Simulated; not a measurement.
# The band structure of Bi₂Se₃ by PBEsol, PBE and r²SCAN

Paraguanajuatite (Bi₂Se₃), trigonal, space group R3̄m (No. 166), a = 4.143 Å and c = 28.636 Å. The same cell and path were run with PBEsol, PBE and r²SCAN. Each set has its zero at its own valence-band top.

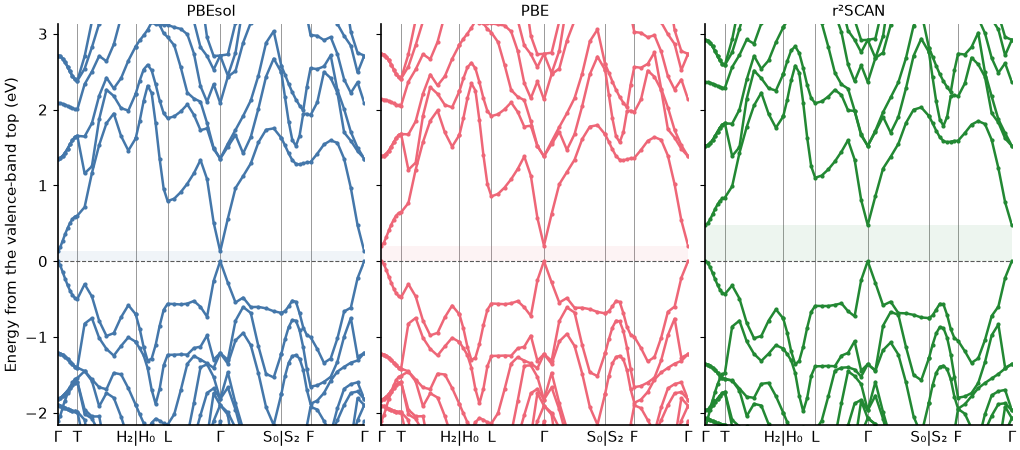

```
functional  gap on the path (eV)  smallest vertical gap (eV)  valence top  conduction bottom
    PBEsol                  0.13                        0.13            Γ                  Γ
       PBE                  0.21                        0.21            Γ                  Γ
    r²SCAN                  0.48                        0.48            Γ                  Γ
```

r²SCAN gives the widest gap on this path, 0.48 eV, and PBEsol the narrowest, 0.13 eV: 0.35 eV apart. Both band edges stay at the same points. No spin–orbit coupling is included, which for Bi changes the bands noticeably.

Values given without a source come from calculations.

Run times and hardware (Bi2Se3, 5 atoms, k-mesh 12×12×12), all on 4 threads of Arm Neoverse V2, shared host:

| run | level | cutoff | dense mesh | wall time |
| --- | --- | --- | --- | --- |
| relaxation of atoms | PBEsol | 420 eV | – | 71 s |
| SCF, dense-mesh levels and bands, from a saved state | PBEsol | 420 eV | 18×18×18 | 44 s |
| SCF | r2SCAN | 500 eV | – | 34 s |
| SCF, dense-mesh levels and bands, from a saved state | r2SCAN | 500 eV | 12×12×12 | 43 s |
| SCF | PBE | 420 eV | – | 16 s |
| SCF, dense-mesh levels and bands, from a saved state | PBE | 420 eV | 18×18×18 | 41 s |
